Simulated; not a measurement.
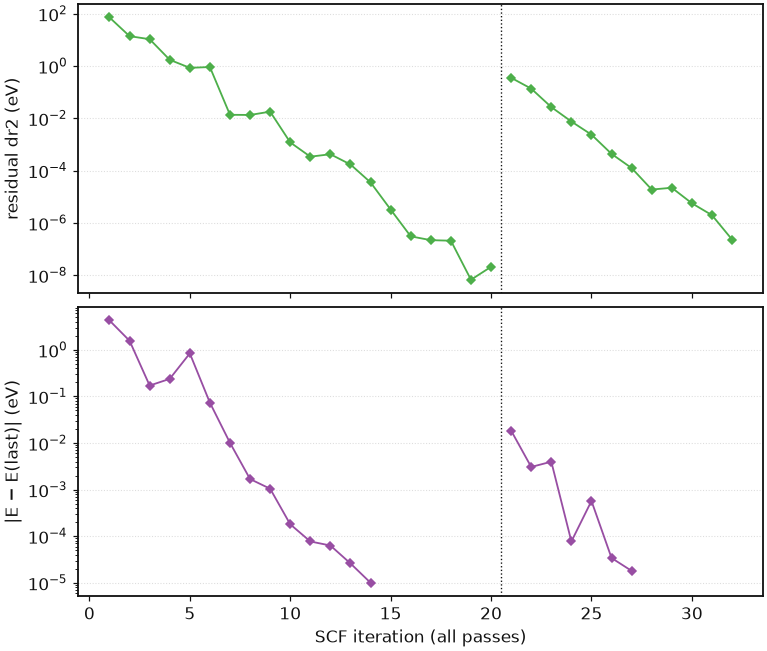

Plot: SCF iterations of a calculation: density residual dr2, distance of the Harris–Foulkes energy from its last value in each pass. The run: Ni$_{3}$PtSe$_{8}$ (C2/m, 12 atoms in the cell), by DFT PBEsol, scalar-relativistic, plane waves, PAW; cutoff 420 eV, 6×6×6 k-mesh, Gaussian smearing of 0.1 eV, collinear spins. Each stretch between dotted lines is the SCF of one geometry step of a relaxation. Energy differences below 3 × 10⁻⁶ eV aren't drawn. dr2 is the charge part; the magnetisation has a residual of its own.

It did not finish: the time limit cut it off after 32 iterations in all. There are 2 passes, of 20 and 12 iterations. In pass 2, the residual is still falling at the last step (down to 2.3 × 10⁻⁷). The residual starts near 70 and ends near 2 × 10⁻⁷ eV.

Run time: the PBEsol cell relaxation behind this (12 atoms in its input) was stopped at its time limit after 8 min of wall time on 2 threads of Arm Neoverse V1, with a peak memory of 2.3 GiB. The host was shared, and the program was a development build.
